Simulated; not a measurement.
# Br_F (−1) in a 64-atom cell of YF3 (Pnma)

How does the lattice of YF3 (Pnma) respond to Br_F at charge −1, and which states lie at the filling edge? The model is a cell of 64 host atoms with 1 F taken out and 1 Br put in.

Main program and level: unnamed code; plane-wave PAW DFT, PBEsol; relaxation and single points of a defect supercell at fixed charge in a uniform background.

## Step 1: The structure

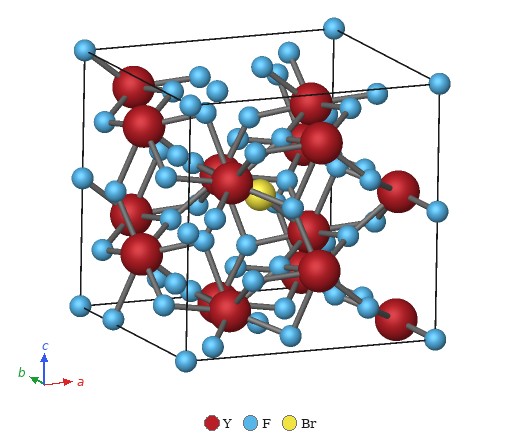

Start, viewed slightly off an axis; yttrium red, fluorine blue, bromine yellow. Bonds to atoms that aren't drawn are left out. Some periodic images of atoms are drawn too.

The cell holds 64 atoms: 16 Y, 47 F and 1 Br. Its edges and angles: a = 9.320 Å, b = 9.320 Å, c = 8.738 Å, α = 90.0°, β = 90.0°, γ = 85.6°. It derives from YF3 (space group Pnma). Nearest the centre at fractional (0.614, 0.449, 0.689): Br58 at 0.00 Å, Y36 at 2.28 Å, Y40 at 2.28 Å, Y37 at 2.30 Å, F47 at 2.50 Å, F42 at 2.56 Å, F22 at 2.57 Å, F28 at 2.58 Å. The cell carries charge −1.

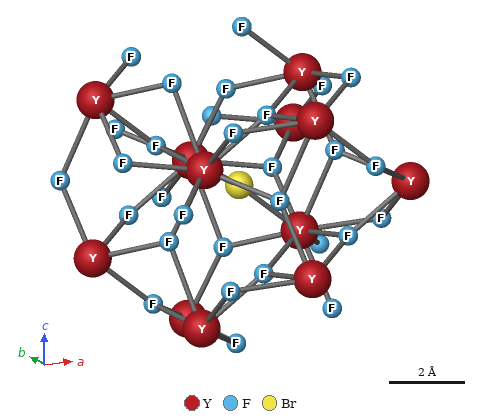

The atoms within 5 Å of the centre.

As a file:

```xyz
64
Lattice="6.3310 6.8394 0.0000 -6.3310 6.8394 0.0000 0.0000 0.0000 8.7381" Properties=species:S:1:pos:R:3 pbc="T T T"
Y    -2.3368    5.1295    4.1010
Y     3.9943    5.1295    4.1010
Y    -0.8287    1.7098    1.9165
Y    -0.8287    8.5492    1.9165
Y     0.8287    5.1295    2.4525
Y     0.8287   11.9689    2.4525
Y    -3.9943    8.5492    0.2680
Y     2.3368    8.5492    0.2680
F     1.0450    2.9878    1.6515
F     1.0450    9.8272    1.6515
F     2.1205    3.8515    3.8360
F     2.1205   10.6909    3.8360
F    -2.1205    7.2712    0.5330
F     4.2105    7.2712    0.5330
F    -1.0450    6.4075    2.7175
F     5.2860    6.4075    2.7175
F    -3.0192    8.5492    2.5753
F     3.3118    8.5492    2.5753
F    -0.1463    5.1295    0.3908
F    -0.1463   11.9689    0.3908
F     0.1463    1.7098    3.9782
F     0.1463    8.5492    3.9782
F    -3.3118    5.1295    1.7937
F     3.0192    5.1295    1.7937
F    -5.2860    7.2712    1.6515
F     1.0450    7.2712    1.6515
F    -4.2105    6.4075    3.8360
F     2.1205    6.4075    3.8360
F    -2.1205    2.9878    0.5330
F    -2.1205    9.8272    0.5330
F    -1.0450    3.8515    2.7175
F    -1.0450   10.6909    2.7175
Y    -2.3368    5.1295    8.4700
Y     3.9943    5.1295    8.4700
Y    -0.8287    1.7098    6.2855
Y    -0.8287    8.5492    6.2855
Y     0.8287    5.1295    6.8216
Y     0.8287   11.9689    6.8216
Y    -3.9943    8.5492    4.6370
Y     2.3368    8.5492    4.6370
F     1.0450    2.9878    6.0206
F     1.0450    9.8272    6.0206
F     2.1205    3.8515    8.2051
F     2.1205   10.6909    8.2051
F    -2.1205    7.2712    4.9020
F     4.2105    7.2712    4.9020
F    -1.0450    6.4075    7.0865
F     5.2860    6.4075    7.0865
F    -3.0192    8.5492    6.9444
F     3.3118    8.5492    6.9444
F    -0.1463    5.1295    4.7598
F    -0.1463   11.9689    4.7598
F     0.1463    1.7098    8.3472
F     0.1463    8.5492    8.3472
F    -3.3118    5.1295    6.1627
F     3.0192    5.1295    6.1627
F    -5.2860    7.2712    6.0206
Br    1.0450    7.2712    6.0206
F    -4.2105    6.4075    8.2051
F     2.1205    6.4075    8.2051
F    -2.1205    2.9878    4.9020
F    -2.1205    9.8272    4.9020
F    -1.0450    3.8515    7.0865
F    -1.0450   10.6909    7.0865
```

Known beforehand: the electronic dielectric constant, (2.82, 2.74, 2.68), and the static one, (10.04, 9.91, 15.72), from a response run on this crystal (DFPT, PBEsol) at that run's own cell.

The cell's shortest repeat is 8.7 Å.

The total moment is held at 1 μB.

## Step 2: Relaxation, PBEsol

Each atom starts 0.05 Å or so off its site in a random direction. Forces are taken at one point at (¼, ¼, ¼). The cell holds 1 electron more than the neutral one, with a uniform background that keeps it neutral on the whole. The electron count is odd, so at least one spin is unpaired; this run locks the moment at 1 μB.

qm1_M1.relax/input.yaml reads:

```yaml
crystal:
  lattice:
    - [6.33103595, 6.83936158, 0.0]
    - [-6.33103595, 6.83936158, 0.0]
    - [0.0, 0.0, 4.36903083]
  atoms:
    - { symbol: "Y", position: [0.19045052, 0.55954948, 0.93865484] }
    - { symbol: "Y", position: [0.69045052, 0.05954948, 0.93865484] }
    - { symbol: "Y", position: [0.05954948, 0.19045052, 0.43865484] }
    - { symbol: "Y", position: [0.55954948, 0.69045052, 0.43865484] }
    - { symbol: "Y", position: [0.44045052, 0.30954948, 0.56134516] }
    - { symbol: "Y", position: [0.94045052, 0.80954948, 0.56134516] }
    - { symbol: "Y", position: [0.30954948, 0.94045052, 0.06134516] }
    - { symbol: "Y", position: [0.80954948, 0.44045052, 0.06134516] }
    - { symbol: F, position: [0.30095837, 0.13589913, 0.3780092] }
    - { symbol: F, position: [0.80095837, 0.63589913, 0.3780092] }
    - { symbol: F, position: [0.44904163, 0.11410087, 0.8780092] }
    - { symbol: F, position: [0.94904163, 0.61410087, 0.8780092] }
    - { symbol: F, position: [0.36410087, 0.69904163, 0.1219908] }
    - { symbol: F, position: [0.86410087, 0.19904163, 0.1219908] }
    - { symbol: F, position: [0.38589913, 0.55095837, 0.6219908] }
    - { symbol: F, position: [0.88589913, 0.05095837, 0.6219908] }
    - { symbol: F, position: [0.38655222, 0.86344778, 0.58945129] }
    - { symbol: F, position: [0.88655222, 0.36344778, 0.58945129] }
    - { symbol: F, position: [0.36344778, 0.38655222, 0.08945129] }
    - { symbol: F, position: [0.86344778, 0.88655222, 0.08945129] }
    - { symbol: F, position: [0.13655222, 0.11344778, 0.91054871] }
    - { symbol: F, position: [0.63655222, 0.61344778, 0.91054871] }
    - { symbol: F, position: [0.11344778, 0.63655222, 0.41054871] }
    - { symbol: F, position: [0.61344778, 0.13655222, 0.41054871] }
    - { symbol: F, position: [0.11410087, 0.94904163, 0.3780092] }
    - { symbol: F, position: [0.61410087, 0.44904163, 0.3780092] }
    - { symbol: F, position: [0.13589913, 0.80095837, 0.8780092] }
    - { symbol: F, position: [0.63589913, 0.30095837, 0.8780092] }
    - { symbol: F, position: [0.05095837, 0.38589913, 0.1219908] }
    - { symbol: F, position: [0.55095837, 0.88589913, 0.1219908] }
    - { symbol: F, position: [0.19904163, 0.36410087, 0.6219908] }
    - { symbol: F, position: [0.69904163, 0.86410087, 0.6219908] }
  supercell: [1, 1, 2]
  defects: [{ substitution: { at: 57, symbol: Br } }]
total_charge: -1
basis:
  ecutwfc: 420
  xc_grid: 2
hamiltonian:
  xc: pbesol
kpoints:
  mp_grid: { grid: [1, 1, 1], shift: [0.25, 0.25, 0.25] }
magnetization:
  spin_polarized: true
  initial_magnetization: 1
  spin_locking: { lock_magnetization: hard }
scf:
  occupations: { method: fixed }
  max_iter: 80
output:
  forces: true
  charged_corrections: { epsilon: [2.82, 2.74, 2.68], static_epsilon: [10.04, 9.91, 15.72] }
relax:
  f_tol: 0.02
  max_steps: 80
  random_displacement: { amplitude: 0.05, seed: 3915 }
checkpoint:
  write: "../qm1_M1.relax.run"
  compress: false
  write_wavefunctions: true
  write_every: 100000
```

Launch:

```sh
$ dft run input.yaml --threads 4 --pin off --max-ram 7536MiB --backend cpu --events-out ev --progress --plain --runs-dir out
```

Numbers of over 12 decimals in the logs are rounded to 6 here.

Output:

```text
[... repeated set-up lines and file paths are left out, and long positions are rounded to six places ...]
Engine: dft, aarch64-unknown-linux-gnu
Pseudopotentials: kind: paw
Pseudopotential: Y, paw, valence charge 11, recommended cutoff 420 eV (normal), Y.paw
Pseudopotential: F, paw, valence charge 7, recommended cutoff 420 eV (normal), F.paw
Pseudopotential: Br, paw, valence charge 7, recommended cutoff 420 eV (normal), Br.paw
Functional definition: PBEsol
  exchange = pbesol_x
  correlation = pbesol_c
Crystal: 64 atoms, lattice volume = 756.720 Å³
Basis set: ecut = 420 eV, 14795 PW (Γ), exchange–correlation on 128×128×120 points (8 copies of the dense FFT grid, shifted against one another)
Bands: 321, of which v1, the nominal top of the filled ones, is band 257 counted from 1 (256 counted from 0)
Symmetry: 1 space group operations
k-points: 1
Non-local potential: Y, projectors of the file, l = 0: 3, l = 1: 2, l = 2: 2, l = 3: 1
Non-local potential: F, projectors of the file, l = 0: 2, l = 1: 2, l = 2: 1
Non-local potential: Br, projectors of the file, l = 0: 2, l = 1: 2, l = 2: 2
PAW form: soft (Blöchl's): semilocal exchange-correlation on the pseudo side does not see the compensation charge
PAW frozen core: Y, regenerated for the run's functional, and the local potential with it (the file was generated under x = pbe(κ = 0.804, μ = 0.219515), c = pbe(β = 0.066725))
PAW frozen core: F, regenerated for the run's functional, and the local potential with it (the file was generated under x = pbe(κ = 0.804, μ = 0.219515), c = pbe(β = 0.066725))
PAW frozen core: Br, regenerated for the run's functional, and the local potential with it (the file was generated under x = pbe(κ = 0.804, μ = 0.219515), c = pbe(β = 0.066725))
PAW one-centre angular grid: Y, 590 points (default); XC on 64 Gauss nodes
PAW one-centre angular grid: F, 110 points (default); XC on 64 Gauss nodes
PAW one-centre angular grid: Br, 110 points (default); XC on 64 Gauss nodes
Initial density: superposition of atomic densities (chi_scale 0.1, normalization cell, long waves kept (reshape's long-wave potential 0.24 eV rms))
Starting moments: Σ|m| = 1 μB on 64 of 64 sites
Initial wavefunctions: pseudopotential atomic-orbital guess
Functional: x = pbesol(κ = 0.804, μ = 0.123457), c = pbesol(β = 0.046)
SCF iter   1: F=—  HF=-101218.916126 eV  |F-HF|=—  |Δ(HF+E_count)|=         —  Δρ=5.99e-2 (↑5.99e-2 ↓5.73e-2)  dr2=1.03e2  dr2_m=1.04e-1  M=1.000 μB ∫|m|=1.050 μB  β_m=0.30  ethr=3.10e-3  ⟨swp⟩=5.0  Hψ=1958  notcnv=0  defer=122
preconditioner: auto → Resta (q_TF=auto, 2.557 Å⁻¹)  ε∞=4.4  [insulator: Δε(μ)=0.254 eV  Ē_g=16.022 eV  n_scr=218 (ndim 8)  ℏωp=29.6 eV  f_vac=0.000  ε∞_Penn≈4.4]
spin=Collinear: Resta preconditioning applied to the charge; magnetization (m = ρ↑ − ρ↓) channel mixes plain (no charge-response kernel on spin).
SCF iter   2: F=—  HF=-101197.168477 eV  |F-HF|=—  |Δ(HF+E_count)|=    2.17e1  Δρ=2.41e-2 (↑2.41e-2 ↓2.23e-2)  dr2=2.49e1  dr2_m=4.55e-2  M=1.000 μB ∫|m|=1.037 μB  β_m=0.40  ethr=3.10e-3  ⟨swp⟩=3.0  Hψ=1058  notcnv=0  defer=124
SCF iter   3: F=—  HF=-101190.731947 eV  |F-HF|=—  |Δ(HF+E_count)|=    6.44e0  Δρ=9.55e-3 (↑9.55e-3 ↓9.38e-3)  dr2=5.20e0  dr2_m=6.28e-3  M=1.000 μB ∫|m|=1.030 μB  β_m=0.62  ethr=3.10e-3  ⟨swp⟩=3.0  Hψ=1203  notcnv=0  defer=114
SCF iter   4: F=—  HF=-101189.335324 eV  |F-HF|=—  |Δ(HF+E_count)|=    1.40e0  Δρ=9.79e-3 (↑9.79e-3 ↓3.06e-3)  dr2=2.45e0  dr2_m=1.54e-1  M=1.000 μB ∫|m|=1.100 μB  β_m=0.78  ethr=1.01e-3  ⟨swp⟩=3.0  Hψ=1227  notcnv=0  defer=123
SCF iter   5: F=—  HF=-101189.257822 eV  |F-HF|=—  |Δ(HF+E_count)|=   7.75e-2  Δρ=3.64e-3 (↑3.64e-3 ↓1.85e-3)  dr2=3.17e-1  dr2_m=1.93e-2  M=1.000 μB ∫|m|=1.062 μB  β_m=0.75  ethr=4.79e-4  ⟨swp⟩=3.0  Hψ=711  notcnv=0  defer=122
SCF iter   6: F=—  HF=-101189.267677 eV  |F-HF|=—  |Δ(HF+E_count)|=   9.86e-3  Δρ=2.93e-3 (↑2.93e-3 ↓1.35e-3)  dr2=2.21e-1  dr2_m=1.22e-2  M=1.000 μB ∫|m|=1.065 μB  β_m=0.74  ethr=6.18e-5  ⟨swp⟩=4.0  Hψ=913  notcnv=0  defer=125
SCF iter   7: F=—  HF=-101189.260952 eV  |F-HF|=—  |Δ(HF+E_count)|=   6.73e-3  Δρ=2.40e-3 (↑2.40e-3 ↓2.82e-4)  dr2=1.55e-1  dr2_m=9.92e-3  M=1.000 μB ∫|m|=1.066 μB  β_m=0.85  ethr=4.30e-5  ⟨swp⟩=4.0  Hψ=1015  notcnv=0  defer=125
SCF iter   8: F=—  HF=-101189.248429 eV  |F-HF|=—  |Δ(HF+E_count)|=   1.25e-2  Δρ=1.65e-3 (↑1.65e-3 ↓1.24e-4)  dr2=7.21e-2  dr2_m=4.65e-3  M=1.000 μB ∫|m|=1.062 μB  β_m=0.87  ethr=3.02e-5  ⟨swp⟩=3.0  Hψ=616  notcnv=0  defer=125
SCF iter   9: F=—  HF=-101189.242427 eV  |F-HF|=—  |Δ(HF+E_count)|=   6.00e-3  Δρ=1.11e-3 (↑1.11e-3 ↓7.46e-5)  dr2=3.40e-2  dr2_m=2.08e-3  M=1.000 μB ∫|m|=1.060 μB  β_m=0.94  ethr=1.41e-5  ⟨swp⟩=4.0  Hψ=541  notcnv=0  defer=125
SCF iter  10: F=—  HF=-101189.242037 eV  |F-HF|=—  |Δ(HF+E_count)|=   3.91e-4  Δρ=1.83e-3 (↑1.83e-3 ↓1.20e-4)  dr2=8.78e-2  dr2_m=5.76e-3  M=1.000 μB ∫|m|=1.060 μB  β_m=0.97  ethr=6.63e-6  ⟨swp⟩=5.0  Hψ=1136  notcnv=0  defer=125  recentre
SCF iter  11: F=—  HF=-101189.239778 eV  |F-HF|=—  |Δ(HF+E_count)|=   2.26e-3  Δρ=5.85e-4 (↑5.85e-4 ↓1.81e-4)  dr2=8.48e-3  dr2_m=5.38e-4  M=1.000 μB ∫|m|=1.059 μB  β_m=0.74  ethr=6.63e-6  ⟨swp⟩=4.0  Hψ=621  notcnv=0  defer=125
[...]
relax step   7: F+E_penalty+E_count = -101194.10948401 eV  Δ(F+E_penalty+E_count) = -4.031e-2 eV  max|allowed force component| = 1.462e-1 eV/Å  Δτ_max = 0.0307 Å  (4 SCF iters, dr2 threshold 7.09e-5 eV, accepted)
relax step   8: F+E_penalty+E_count = -101194.11250553 eV  Δ(F+E_penalty+E_count) = -3.022e-3 eV  max|allowed force component| = 1.256e-1 eV/Å  Δτ_max = 0.1283 Å  (7 SCF iters, dr2 threshold 1.99e-6 eV, accepted)
relax step   9: F+E_penalty+E_count = -101194.12451100 eV  Δ(F+E_penalty+E_count) = -1.201e-2 eV  max|allowed force component| = 3.469e-2 eV/Å  Δτ_max = 0.0539 Å  (7 SCF iters, dr2 threshold 1.47e-6 eV, accepted)
relax step  10: F+E_penalty+E_count = -101194.12561672 eV  Δ(F+E_penalty+E_count) = -1.106e-3 eV  max|allowed force component| = 3.694e-2 eV/Å  Δτ_max = 0.0120 Å  (7 SCF iters, accepted)
relax step  11: F+E_penalty+E_count = -101194.12534052 eV  Δ(F+E_penalty+E_count) = +2.762e-4 eV  max|allowed force component| = 5.760e-2 eV/Å  Δτ_max = 0.0379 Å  (8 SCF iters, rejected (line search))
[...]
relax step  12: F+E_penalty+E_count = -101194.12642343 eV  Δ(F+E_penalty+E_count) = -8.067e-4 eV  max|allowed force component| = 9.901e-3 eV/Å  Δτ_max = 0.0185 Å  (7 SCF iters, accepted)
NSCF: frozen V_eff on 1 k-points
the band table was solved once a step of the walk had ended and its energy, with any forces and stress, was formed, with the checks that follow a solve (2673 applications of the Hamiltonian). They found nothing against the state; [...]
SCF converged after 7 iterations
Stability checked in part: among states of this total moment the steps that led to this state did not find it unstable. No probe was made; neither looks for a lower state of another moment (fixed_total_moment; see scf.lower_state_search)
Magnetization: 1.0000 μB (257.0000 up, 256.0000 down)
Absolute magnetization: 1.0387 μB (∫|ρ↑−ρ↓|, with the PAW one-centre terms)
Spin contamination: 0.0011 ħ² per cell (⟨S²⟩ above its minimum at these occupations)
Per-site moments (μB) at R_I (Å): [(0.00327037, 0.921199), (0.00116358, 0.932557), (0.137921, 0.932050), [... 61 left out ...]
Free energy (F): -101194.126423 eV
Harris-Foulkes:  -101194.126423 eV  (|F-HF|=1.07e-8)
Internal energy: -101194.126423 eV  (E = F + TS)
E sigma→0 (E₀):  -101194.126423 eV
Fermi energy:    12.617666 (↑ 12.617666, ↓ 7.200074) eV
--- Per-component energies (eV) ---
  E_band       = -2393.102438
  E_kinetic    = 14778.603006
  E_local      = -32449.802039  (includes V_loc(G=0)·N_el)
  E_nonlocal   = 4361.086298
  E_hartree    = 11506.050540
  E_xc         = -6754.545550
  E_vxc        = -8107.667141  (∫ρ·V_xc dr)
  E_paw        = -55687.413905  (= ΣΔE_a)
  E_vpaw       = -3987.518481  (= ΣTr[D̂ρ^β])
  E_aug_tail   = 0.096307  (compensation charges beyond the density's cutoff)
  E_ewald      = -36952.668518
  E_core_change = 4.467439  (= ΣΔE_core)
  E_smearing   = -0.000000  (= −TS)
  E_closure    = -0.000000  (closes the sum)
  E_deformation_potential = -17.188623  (in the stress; not in F)
  Σ components = -101194.126423   (vs F -101194.126423, Δ=0.00e0)
--- Forces (eV/Å), atoms counted from 1 ---
  atom   1  Y     -0.00034388    -0.00202591    -0.00196386
  atom   2  Y     -0.00070879    -0.00003899     0.00079384
  [... 19 atoms left out ...]
  atom  22  F     -0.00061296    -0.00091356    -0.00443181
  [... 5 atoms left out ...]
  atom  28  F     -0.00185583    -0.00398050     0.00048462
  [... 7 atoms left out ...]
  atom  36  Y     -0.00446413     0.00521437     0.00438428
  atom  37  Y      0.00110685     0.00123248    -0.00000902
  [... 2 atoms left out ...]
  atom  40  Y     -0.00017857     0.00443874    -0.00857741
  [... 1 atom left out ...]
  atom  42  F     -0.00011415     0.00147487     0.00137819
  [... 4 atoms left out ...]
  atom  47  F      0.00098650    -0.00005162    -0.00027516
  [... 3 atoms left out ...]
  atom  51  F     -0.00025387     0.00068413     0.00354208
  [... 6 atoms left out ...]
  atom  58  Br    -0.00129035    -0.00353408     0.00192860
  [... 1 atom left out ...]
  atom  60  F      0.00014594     0.00083307    -0.00129033
  [... 4 atoms left out ...]
  max |Σ_I F_I| component: 1.09e-5 eV/Å
--- Charged-cell corrections in eV (Makov–Payne, q = -1.000 e, ε = [10.040, 9.910, 15.720]) ---
  F (periodic)     = -101194.126423  (uncorrected; the corrections below are reported, never added to it)
  E_corr1          = +0.187644  (monopole, q²α_M/2ε̄L, of the cell on which ε is isotropic)
  F Makov-Payne    = -101193.938779  (F + E_corr1; no measured alignment; for a localised charge, not one spread in a band: unchecked)
  no potential alignment in this run, which stands beside a crystal: run the host's input off dft write-host-input, and read the two finished runs by dft place-levels (neither reads a slab, a wire or a sheet, whose cell leaves a vacuum)
--- Band table (eV) ---
  k-point 0 ↑: bands = ["-32.8041", "-32.7933", "-32.7795", "-32.7708", [... 313 left out ...] "15.8736", "15.9032", "15.9404", "15.9829"]
  k-point 0 ↓: bands = ["-32.8021", "-32.7917", "-32.7779", "-32.7692", [... 313 left out ...] "15.9124", "15.9180", "15.9690", "16.0101"]
--- Relaxed structure (12 steps of the walk, 11 accepted, 0 SCFs on fresh bases) ---
  F+E_penalty+E_count = -101194.12642343 eV   max|allowed force component| = 9.901e-3 eV/Å
  atoms:
    - { symbol: Y, position: [0.200641, 0.558505, 0.477909] }
    - { symbol: Y, position: [0.689245, 0.062709, 0.469952] }
    [... 19 atoms left out ...]
    - { symbol: F, position: [0.637426, 0.616877, 0.445432] }
    [... 5 atoms left out ...]
    - { symbol: F, position: [0.637123, 0.299990, 0.423462] }
    [... 7 atoms left out ...]
    - { symbol: Y, position: [0.561577, 0.702971, 0.721577] }
    - { symbol: Y, position: [0.421708, 0.296556, 0.799793] }
    [... 2 atoms left out ...]
    - { symbol: Y, position: [0.832123, 0.441102, 0.474177] }
    [... 1 atom left out ...]
    - { symbol: F, position: [0.806797, 0.653891, 0.671483] }
    [... 4 atoms left out ...]
    - { symbol: F, position: [0.386100, 0.549497, 0.814755] }
    [... 3 atoms left out ...]
    - { symbol: F, position: [0.366020, 0.385175, 0.556440] }
    [... 6 atoms left out ...]
    - { symbol: Br, position: [0.655264, 0.422109, 0.711734] }
    [... 1 atom left out ...]
    - { symbol: F, position: [0.618988, 0.285431, 0.971274] }
    [... 4 atoms left out ...]
```

Elapsed: 5.2 min, on 4 threads of Arm Neoverse V2, shared host; peak memory 2.8 GiB; 20 min of CPU time.

Step by step:

| step | energy less that of the first step (eV) | largest force component (eV/Å) |
| --- | --- | --- |
| 1 | 0.0000 | 8.0538 |
| 2 | -2.9715 | 2.0526 |
| 3 | -4.1238 | 0.6288 |
| 4 | -4.5465 | 0.5099 |
| 5 | -4.7002 | 0.2832 |
| 6 | -4.8286 | 0.4792 |
| 7 | -4.8689 | 0.1462 |
| 8 | -4.8720 | 0.1256 |
| 9 | -4.8840 | 0.0347 |
| 10 | -4.8851 | 0.0369 |
| 11 | -4.8848 | 0.0576 |
| 12 | -4.8859 | 0.0099 |

Relaxation step 11 was tried and not accepted.

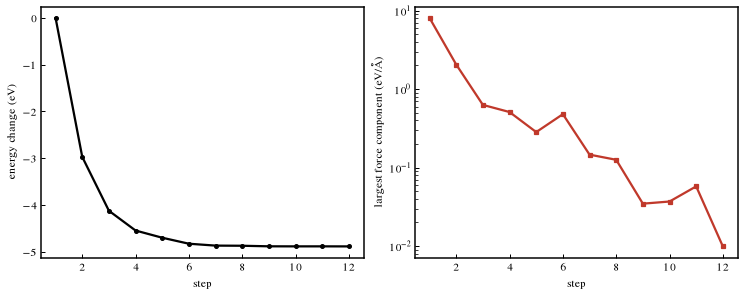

Energy and largest force along the relaxation.

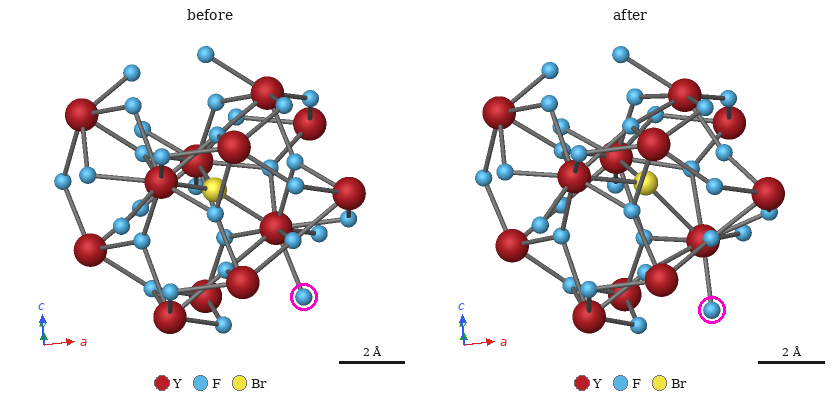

Before and after: the atoms that start within 5 Å of the centre. F18, which moves most, is ringed if it is among them.

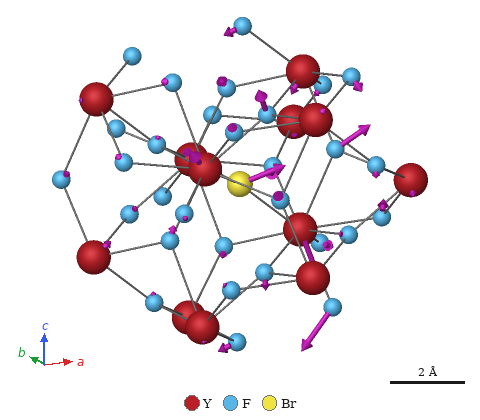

Displacements in the relaxation from the typed sites near the centre, exaggerated, the mean shift taken out; the longest in the cell stands for 0.58 Å.

The atoms that moved most (Å, from the sites as typed, ahead of the random displacement, the mean shift of all atoms taken out):

| atom | dx | dy | dz | length |
| --- | --- | --- | --- | --- |
| F18 | -0.227 | -0.307 | -0.434 | 0.578 |
| Y40 | 0.138 | 0.156 | -0.488 | 0.531 |
| Br58 | 0.430 | 0.095 | 0.204 | 0.485 |
| F50 | 0.333 | 0.106 | 0.261 | 0.436 |
| F60 | -0.010 | -0.225 | 0.287 | 0.365 |
| Y37 | -0.038 | -0.220 | 0.173 | 0.282 |
| F42 | -0.078 | 0.160 | -0.148 | 0.231 |
| F53 | 0.121 | 0.001 | -0.157 | 0.199 |

The largest force component ends at 0.0099 eV/Å, within the tolerance of 0.02 eV/Å. The energy fell by 4.89 eV, counted from the randomly displaced start.

Neighbours of Br58 at the end:

| atom | distance (Å) |
| --- | --- |
| F60 | 2.636 |
| Y37 | 2.663 |
| Y40 | 2.665 |
| F42 | 2.693 |
| Y36 | 2.696 |
| F50 | 2.708 |
| F28 | 2.775 |
| F56 | 2.837 |
| F47 | 2.838 |

[end of part 1 of 2]

[Logs are printed without paths, hosts, clocks, repeated set-up lines and the standing remarks that a program may print on its own settings, such as how far it seeks lower states.]

[Hosts, paths, dates, database ids (printed as entryN), source tags and the programs' standing remarks are cut or masked in the printed files.]

[A defect's name tells the site on which it was built; relaxed atoms can leave that site.]

[For some hosts the program warned that the k-mesh of the response run may be too coarse for force constants and the static dielectric constant; such warnings are not shown here.]
